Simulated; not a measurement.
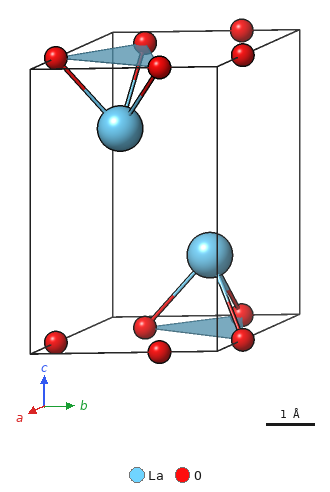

**Figure 1.** The structure (polyhedral view of the cell of the calculation, seen slightly off an axis; polyhedra are completed across the faces of the cell).

# Field-gradient calculation of La2O3

La2O3 (P321, 5 atoms in the cell), computed with DFT, PBE, plane waves, PAW, no spin polarisation.

Some settings of this run were made unusual or wrong on purpose.

## Input
```yaml
crystal:
  lattice:
    - [3.9300000706, 0.0, 0.0]
    - [-1.9650000353, 3.403479898, 0.0]
    - [0.0, 0.0, 6.12]
  atoms:
    - { symbol: La, position: [0.3333333333, 0.6666666667, 0.2542764741] }
    - { symbol: La, position: [0.6666666667, 0.3333333333, 0.7457235259] }
    - { symbol: O, position: [0.3094401417, 0.3094401417, 0.0] }
    - { symbol: O, position: [0.6905598583, 0.0, 0.0] }
    - { symbol: O, position: [0.0, 0.6905598583, 0.0] }
kpoints:
  mp_grid: { grid: [1, 1, 1] }
scf:
  occupations: { method: fermi_dirac, width: 0.05 }
  max_iter: 80
hamiltonian:
  xc: pbe
  pseudopotentials: { kind: paw }
output:
  forces: true
  stress: true
  populations: true
  efg:
    quadrupole_moments_barn: { La: 0.206, O: -0.02558 }
    contact_densities: true
```

Machine: 1 thread of Intel Xeon @ 2.50GHz (Skylake/Cascade Lake), 189 GiB of memory available, shared host.

Run as:
```bash
dft run input.yaml --threads 1 --pin off --max-ram 3072MiB --backend cpu --events-out ev --progress --plain --runs-dir out
```

## The program's output
```
La: projections on atomic orbitals take those of the free atom [Kr 4d10] 4f0 5s2 5p6 5d1 6s2, of charge +0.00 (hamiltonian.pseudopotentials.projection_atoms); the dataset's partial waves leave at most 1.9e-5 of an orbital's norm unspanned inside its sphere
La: output.efg is read without spin–orbit coupling, which moves field gradients at and beside such atoms by some per cent and up to a factor of two; PAW files take it under magnetization.noncollinear and magnetization.spin_orbit
Engine: dft, x86_64-unknown-linux-gnu
Pseudopotentials: kind: paw
Pseudopotential: La, paw, valence charge 11, recommended cutoff 420 eV (normal), La.paw
Pseudopotential: O, paw, valence charge 6, recommended cutoff 420 eV (normal), O.paw
Functional definition: PBE
  parameter kappa = 0.804
  parameter beta = 0.06672455060314922
  exchange = pbe_x(kappa = kappa, mu = beta*pi^2/3)
  correlation = pbe_c(beta = beta)
Crystal: 5 atoms, lattice volume = 81.859 Å³
Basis set: ecut = 420 eV, 1641 PW (Γ), exchange–correlation on 54×54×90 points (8 copies of the dense FFT grid, shifted against one another)
Bands: 25, of which v1, the nominal top of the filled ones, is band 20 counted from 1 (19 counted from 0)
Symmetry: 6 space group operations
Space group: P321 (ITA 150), of the structure as read, at distance tolerance 4.3e-5 Å
k-points: 1
Non-local potential: La, projectors of the file, l = 0: 3, l = 1: 2, l = 2: 2, l = 3: 3
Non-local potential: O, projectors of the file, l = 0: 2, l = 1: 2, l = 2: 1
PAW form: soft (Blöchl's): semilocal exchange-correlation on the pseudo side does not see the compensation charge
PAW one-centre angular grid: La, 590 points (default); XC on 64 Gauss nodes
PAW one-centre angular grid: O, 110 points (default); XC on 64 Gauss nodes
Initial density: superposition of atomic densities (neutral atoms: chi_scale 0, normalization atom), corrected by the library's trained network
Initial wavefunctions: pseudopotential atomic-orbital guess
Functional: x = pbe(κ = 0.804, μ = 0.2195149727645171), c = pbe(β = 0.06672455060314922)
SCF iter   1: F=—  HF=-14201.536925 eV  |F-HF|=—  |Δ(HF+E_count)|=         —  Δρ=5.08e-2  dr2=4.45e0  ethr=1.77e-3  ⟨swp⟩=10.0  Hψ=129  notcnv=0
preconditioner: auto → Resta (q_TF=auto, 2.421 Å⁻¹)  ε∞=5.3  [insulator: Δε(μ)=1.746 eV  Ē_g=11.826 eV  σ=0.050 eV  W_gap=0.51  n_scr=22 (ndim 8)  ℏωp=24.6 eV  f_vac=0.000  D(μ)=20.57/eV (n_scr^D=438)  ε∞_Penn≈5.3]
SCF iter   2: F=—  HF=-14200.976179 eV  |F-HF|=—  |Δ(HF+E_count)|=   5.61e-1  Δρ=2.33e-2  dr2=1.16e0  ethr=1.77e-3  ⟨swp⟩=2.0  Hψ=50  notcnv=0
preconditioner: auto → Kerker (q_TF=auto, 2.421 Å⁻¹)  [metal: Δε(μ)=0.000 eV  Ē_g=11.643 eV  σ=0.050 eV  W_gap=0.00  n_scr=22 (ndim 8)  ℏωp=24.6 eV  f_vac=0.000  D(μ)=20.00/eV (n_scr^D=390)]
SCF iter   3: F=—  HF=-14200.766958 eV  |F-HF|=—  |Δ(HF+E_count)|=   2.09e-1  Δρ=6.22e-3  dr2=9.58e-2  ethr=1.77e-3  ⟨swp⟩=3.0  Hψ=47  notcnv=0
SCF iter   4: F=—  HF=-14200.846693 eV  |F-HF|=—  |Δ(HF+E_count)|=   7.97e-2  Δρ=5.50e-2  dr2=5.74e0  ethr=2.40e-4  ⟨swp⟩=3.0  Hψ=49  notcnv=0  recentre
SCF iter   5: F=—  HF=-14200.773979 eV  |F-HF|=—  |Δ(HF+E_count)|=   7.27e-2  Δρ=8.95e-3  dr2=1.56e-1  ethr=2.40e-4  ⟨swp⟩=3.0  Hψ=43  notcnv=0
SCF iter   6: F=—  HF=-14200.760355 eV  |F-HF|=—  |Δ(HF+E_count)|=   1.36e-2  Δρ=5.54e-3  dr2=5.83e-2  ethr=2.40e-4  ⟨swp⟩=2.0  Hψ=35  notcnv=0
SCF iter   7: F=—  HF=-14200.756191 eV  |F-HF|=—  |Δ(HF+E_count)|=   4.16e-3  Δρ=9.24e-4  dr2=1.58e-3  ethr=1.46e-4  ⟨swp⟩=2.0  Hψ=29  notcnv=0
SCF iter   8: F=—  HF=-14200.756132 eV  |F-HF|=—  |Δ(HF+E_count)|=   5.93e-5  Δρ=1.61e-4  dr2=4.00e-5  ethr=3.95e-6  ⟨swp⟩=2.0  Hψ=26  notcnv=0
SCF iter   9: F=—  HF=-14200.756011 eV  |F-HF|=—  |Δ(HF+E_count)|=   1.21e-4  Δρ=1.07e-4  dr2=1.91e-5  ethr=1.00e-7  ⟨swp⟩=2.0  Hψ=26  notcnv=0
SCF iter  10: F=—  HF=-14200.756010 eV  |F-HF|=—  |Δ(HF+E_count)|=   4.71e-7  Δρ=4.36e-5  dr2=3.89e-6  ethr=4.79e-8  ⟨swp⟩=1.0  Hψ=25  notcnv=0
SCF iter  11: F=—  HF=-14200.756010 eV  |F-HF|=—  |Δ(HF+E_count)|=   1.19e-7  Δρ=1.82e-5  dr2=6.69e-7  ethr=9.71e-9  ⟨swp⟩=1.0  Hψ=25  notcnv=0
SCF iter  12: F=-14200.756010 eV  HF=-14200.756010 eV  |F-HF|=1.32e-8  |Δ(HF+E_count)|=   2.93e-8  Δρ=2.60e-6  dr2=1.46e-8  ethr=2.50e-10  ⟨swp⟩=3.0  Hψ=76  notcnv=0
SCF 1 converged in 12 iterations: F = -14200.756010 eV  dr2 = 1.46e-8
  greatest PAW one-centre occupation: 0.978 electrons in one spin orbital (limit 2), on the La atom at site 1 (counted from 0), in its partial waves of l = 0
```

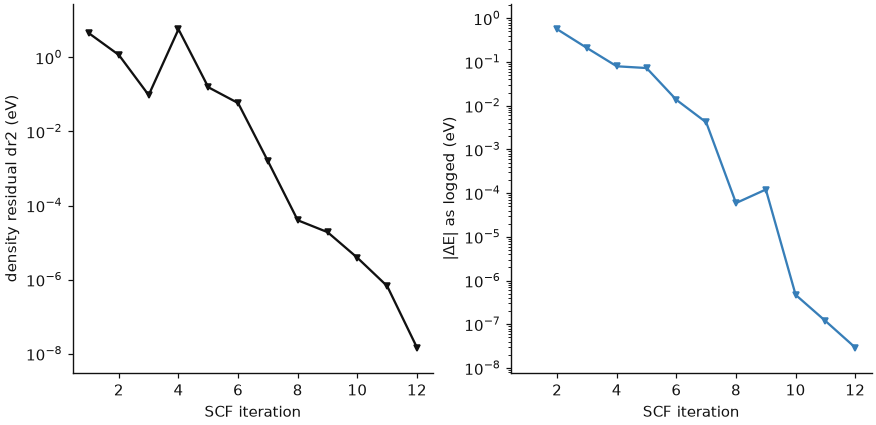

**Figure 2.** Convergence of the self-consistent field: density residual dr2 and size of the energy change against the SCF iteration. The residual comes down, with one marked jump up, by a factor of about 60, at step 4.

```
SCF converged after 12 iterations
Free energy (F): -14200.756010 eV
Harris-Foulkes:  -14200.756010 eV  (|F-HF|=1.32e-8)
Internal energy: -14200.597159 eV  (E = F + TS)
E sigma→0 (E₀):  -14200.676584 eV
Entropy (-TS):   -0.158852 eV (-31.770 meV/atom)
Fermi energy:    11.528206 eV
--- Per-component energies (eV) ---
  E_band       = -13.628879
  E_kinetic    = 934.203535
  E_local      = -2464.151588  (includes V_loc(G=0)·N_el)
  E_nonlocal   = 342.079669
  E_hartree    = 998.714028
  E_xc         = -507.443790
  E_vxc        = -587.364468  (∫ρ·V_xc dr)
  E_paw        = -11308.900926  (= ΣΔE_a)
  E_vpaw       = -235.824693  (= ΣTr[D̂ρ^β])
  E_aug_tail   = 0.007210  (compensation charges beyond the density's cutoff)
  E_ewald      = -2195.105296
  E_smearing   = -0.158852  (= −TS)
  E_closure    = 0.000000  (closes the sum)
  Σ components = -14200.756010   (vs F -14200.756010, Δ=0.00e0)
--- Forces (eV/Å), atoms counted from 1 ---
  atom   1  La     0.00000000     0.00000000     4.70001068
  atom   2  La    -0.00000000    -0.00000000    -4.70001068
  atom   3  O     -1.14261605    -1.97906905    -0.00000000
  atom   4  O      2.28523210     0.00000000     0.00000000
  atom   5  O     -1.14261605     1.97906905    -0.00000000
  max |Σ_I F_I| component: 4.44e-16 eV/Å
--- Stress (GPa, compression-positive) ---
       51.165338       0.000000       0.000000
        0.000000      51.165338       0.000000
        0.000000       0.000000      55.112785
  P = ⅓ Tr σ = 52.4812 GPa (524.812 kbar)
--- PAW observables at the nuclei: V_zz in 10²¹ V/m², potentials from the cell's mean, atoms counted from 1 ---
  atom   1  La V_zz =   -39.709012   η = 0.0000   by run symmetry: allowed   C_q = -197.7929 MHz
            electrostatic potential = -9879.774716 V   contact ρ = 2247178.292378 e/Å³
  atom   2  La V_zz =   -39.709012   η = 0.0000   by run symmetry: allowed   C_q = -197.7929 MHz
            electrostatic potential = -9879.774716 V   contact ρ = 2247178.292378 e/Å³
  atom   3  O  V_zz =    -9.645677   η = 0.0994   by run symmetry: allowed   C_q = +5.9661 MHz
            electrostatic potential = -628.033609 V   contact ρ = 2162.563572 e/Å³
  atom   4  O  V_zz =    -9.645677   η = 0.0994   by run symmetry: allowed   C_q = +5.9661 MHz
            electrostatic potential = -628.033609 V   contact ρ = 2162.563572 e/Å³
  atom   5  O  V_zz =    -9.645677   η = 0.0994   by run symmetry: allowed   C_q = +5.9661 MHz
            electrostatic potential = -628.033609 V   contact ρ = 2162.563572 e/Å³
--- Band table (eV) ---
  k-point 0: bands = ["-19.7791", "-19.3168", "-10.0611", "-7.1812", "-7.1812", "-3.8047", "-3.4153", "-3.4153", "-1.5530", "-1.5530", "-1.3639", "5.5546", "5.9419", "5.9419", "6.1988", "7.6360", "7.6360", "9.9873", "11.3833", "11.5230", "11.5230", "13.0942", "14.4809", "14.4809", "15.0636"]
--- Löwdin populations: 5 sites ---
  site symbol       q [e]
     0     La     10.6038
     1     La     10.6038
     2      O      6.1943
     3      O      6.1943
     4      O      6.1943
  spilling = 0.005241 (of n_electrons = 40.000000)
```

## Outcome

```json
{"quantity": "outcome", "value": "converged"}
{"quantity": "space group (tolerance 0.01 Å)", "value": "P321 (150)"}
{"quantity": "electrons treated", "value": "40"}
{"quantity": "free energy", "value": "−14200.7560 eV"}
{"quantity": "Fermi energy", "value": "11.528 eV"}
{"quantity": "pressure", "value": "52.48 GPa"}
{"quantity": "field gradient V_zz (10²¹ V/m²)", "value": "La −39.71, La −39.71, O −9.65, O −9.65, O −9.65"}
{"quantity": "largest force (length of the vector)", "value": "4.700 eV/Å"}
{"quantity": "wall time", "value": "9 s"}
{"quantity": "peak memory", "value": "0.39 GiB"}
```

## What went wrong

This input holds a deliberate fault: one k-point for a small cell (`kpoints.mp_grid.grid`). One point cannot sample the zone of a small cell. The program still converged, but the numbers can't be taken as results for the intended system. The program warns: the field gradients leave out spin–orbit coupling.
